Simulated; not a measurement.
## CH4: geometry relaxation

System: CH4.
Method: RKS PBE0-D4/def2-TZVP.

Figures and captions count atoms from 1; the log counts them from 0 in places.

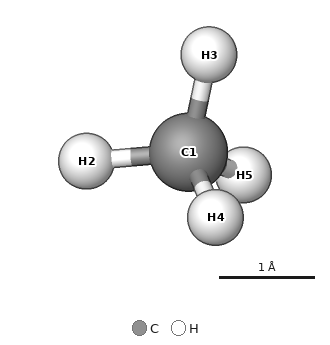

*The structure as given in the input (ball-and-stick view, seen at a tilt; atoms are numbered from 1 in the order of the input).*

Bond lengths as drawn: C–H 1.09 Å.

## Input file
```yaml
crystal:
  periodic: [false, false, false]
  atoms:
    - {symbol: C, position_ang: [0.821510, 1.631296, -0.914351]}
    - {symbol: H, position_ang: [1.121769, 0.616847, -0.641026]}
    - {symbol: H, position_ang: [1.505807, 2.335229, -0.442879]}
    - {symbol: H, position_ang: [0.867401, 1.728994, -1.998006]}
    - {symbol: H, position_ang: [-0.194813, 1.854085, -0.582960]}
basis:
  gaussian: {orbitals: def2-TZVP}
hamiltonian: {xc: pbe0, dispersion: d4}
relax: {f_tol: 0.005, max_steps: 200}
```

Command:
```bash
dft run in.yaml --threads 8 --pin off --events-out ev --progress --plain --max-ram 19148MiB
```

## Output
```
Functional definition: PBE0
  name "PBE0"
  cite "Adamo & Barone, J. Chem. Phys. 110, 6158 (1999) doi:10.1063/1.478522"
  cite "Perdew, Burke & Ernzerhof, Phys. Rev. Lett. 77, 3865 (1996) doi:10.1103/PhysRevLett.77.3865"
  parent pbe
  parameter a = 0.25
  parameter kappa = 0.804
  parameter beta = 0.06672455060314922
  exchange = (1 - a)*pbe_x(kappa = kappa, mu = beta*pi^2/3) + a*exact_x
  correlation = pbe_c(beta = beta)
356 factors; their error is unknown
mean field evaluation 1: about -1096.8639 eV, gradient 4.5e1 eV
mean field evaluation 2: about -1096.2086 eV, gradient 4.5e1 eV
mean field evaluation 4: about -1101.3590 eV, gradient 5.4e-2 eV
mean field evaluation 8: about -1101.3520 eV, gradient 4.0e-3 eV
mean field -1101.35197636 eV, -40.4739386080 hartree, gradient 5.9e-5 eV, S^2 0.000000; 0 other end points of the search recorded, 0 dependent functions left out
the calculation of the forces begins
reference -1101.35199627 eV, -40.4739393398 hartree; 5, 5 occupied and 50, 50 virtual orbitals, 356 factors
relax step   1: F+E_penalty+E_count = -1101.37106912 eV  Δ(F+E_penalty+E_count) = +0.000e0 eV  max|allowed force component| = 1.812e-1 eV/Å  Δτ_max = 0.0000 Å  (20 SCF iters, accepted)
these checks for a lower state are left out or cut short: starts, cluster_reference, orbital_swaps, neighbouring_geometries, increment
356 factors; their error is unknown
mean field evaluation 16: about -1101.3561 eV, gradient 2.3e-1 eV
mean field -1101.35613143 eV, -40.4740913041 hartree, gradient 2.2e-5 eV, S^2 0.000000; 0 other end points of the search recorded, 0 dependent functions left out
the calculation of the forces begins
reference -1101.35615134 eV, -40.4740920357 hartree; 5, 5 occupied and 50, 50 virtual orbitals, 356 factors
relax step   2: F+E_penalty+E_count = -1101.37522245 eV  Δ(F+E_penalty+E_count) = -4.153e-3 eV  max|allowed force component| = 4.513e-2 eV/Å  Δτ_max = 0.0142 Å  (23 SCF iters, accepted)
these checks for a lower state are left out or cut short: starts, cluster_reference, orbital_swaps, neighbouring_geometries, increment
356 factors; their error is unknown
mean field -1101.35639235 eV, -40.4741008925 hartree, gradient 2.2e-5 eV, S^2 0.000000; 0 other end points of the search recorded, 0 dependent functions left out
the calculation of the forces begins
reference -1101.35641225 eV, -40.4741016240 hartree; 5, 5 occupied and 50, 50 virtual orbitals, 356 factors
relax step   3: F+E_penalty+E_count = -1101.37548258 eV  Δ(F+E_penalty+E_count) = -2.601e-4 eV  max|allowed force component| = 7.379e-4 eV/Å  Δτ_max = 0.0045 Å  (23 SCF iters, accepted)
356 factors; their error is unknown
mean field evaluation 32: about -1101.3564 eV, gradient 1.6e-3 eV
```

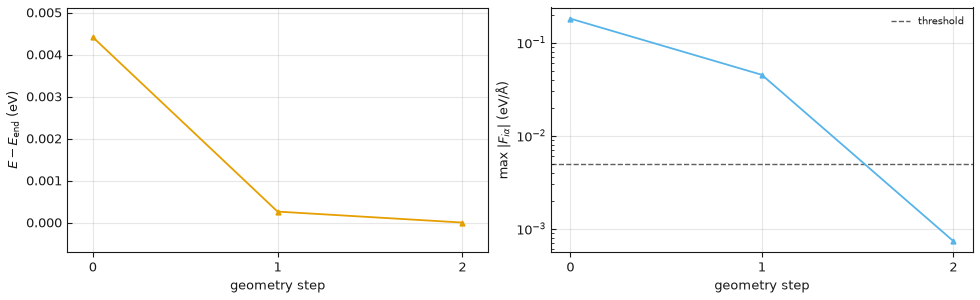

*Progress of the relaxation, step by step (the first geometry is step 0 here and step 1 in the log).*

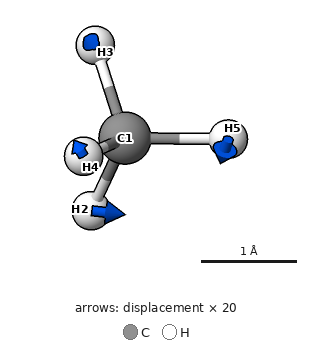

*The starting structure with the displacements as blue arrows, magnified 20 times (ball-and-stick view, seen at a tilt). The two geometries are laid on each other by the best rigid fit.*

The energy falls by 0.004 eV in 2 geometry steps. The largest force component goes from 0.18 to 0.00074 eV/Å. The largest moves after the best rigid fit, 0.019 Å, are those of H2 and H5. By element the largest moves are H 0.019 Å, C 0.004 Å. Among the angles that change: H2–C1–H5 111.7° → 109.5°. (Atoms are counted from 1 in the order of the input.)

```
mean field -1101.35639235 eV, -40.4741008925 hartree, gradient 2.2e-5 eV, S^2 0.000000; 1 other end points of the search recorded, 0 dependent functions left out
the calculation of the forces begins
reference -1101.35641225 eV, -40.4741016240 hartree; 5, 5 occupied and 50, 50 virtual orbitals, 356 factors
Total energy: -1101.37550248 eV, -40.4748031772 hartree
Atom 0 at     0.824320     1.633283    -0.915838 Å, force     0.000490     0.000160    -0.000161 eV/Å
Atom 1 at     1.104233     0.618359    -0.634809 Å, force    -0.000639     0.000655    -0.000014 eV/Å
Atom 2 at     1.510307     2.341058    -0.451210 Å, force    -0.000468    -0.000400    -0.000514 eV/Å
Atom 3 at     0.874268     1.736953    -1.999423 Å, force     0.000057     0.000099     0.000738 eV/Å
Atom 4 at    -0.191453     1.836798    -0.577942 Å, force     0.000559    -0.000514    -0.000049 eV/Å
Dipole moment:     0.000004     0.000003    -0.000002 e Å
```

## Trajectory as extended XYZ (Å, eV, eV/Å), 3 frames, from step=1 to step=3
```
5
Properties=species:S:1:pos:R:3:forces:R:3 step=1 energy=-1101.37107
C     0.8215    1.6313   -0.9144    0.0150  -0.0315   0.0170
H     1.1218    0.6168   -0.6410   -0.1812   0.0754   0.0403
H     1.5058    2.3352   -0.4429    0.0404   0.0549  -0.0668
H     0.8674    1.7290   -1.9980    0.0555   0.0684  -0.0226
H    -0.1948    1.8541   -0.5830    0.0704  -0.1672   0.0321
5
Properties=species:S:1:pos:R:3:forces:R:3 step=2 energy=-1101.37522
C     0.8235    1.6328   -0.9154    0.0131  -0.0047   0.0013
H     1.1085    0.6179   -0.6363   -0.0451   0.0209   0.0091
H     1.5094    2.3397   -0.4492    0.0039   0.0081  -0.0193
H     0.8727    1.7351   -1.9992    0.0122   0.0159   0.0008
H    -0.1923    1.8409   -0.5791    0.0159  -0.0402   0.0080
5
Properties=species:S:1:pos:R:3:forces:R:3 step=3 energy=-1101.37548
C     0.8243    1.6333   -0.9158    0.0005   0.0002  -0.0002
H     1.1042    0.6184   -0.6348   -0.0006   0.0007   0.0000
H     1.5103    2.3411   -0.4512   -0.0005  -0.0004  -0.0005
H     0.8743    1.7370   -1.9994    0.0001   0.0001   0.0007
H    -0.1915    1.8368   -0.5779    0.0006  -0.0005   0.0000
```

## Summary

| quantity | value |
| --- | --- |
| outcome | converged |
| total energy | −1101.3755 eV |
| mean-field energy | −1101.3564 eV |
| dispersion energy | −0.0191 eV |
| SCF solution under orbital rotations | stable |
| largest force (length of the vector) at the end | 0.001 eV/Å |
| dipole moment | 0.00 D |
| hardware | 8 threads of Intel Xeon @ 2.50GHz, 180 GiB of memory available, shared host |
| wall time | 1.8 s (CPU time 5.7 s) |
| peak memory | 0.51 GiB |
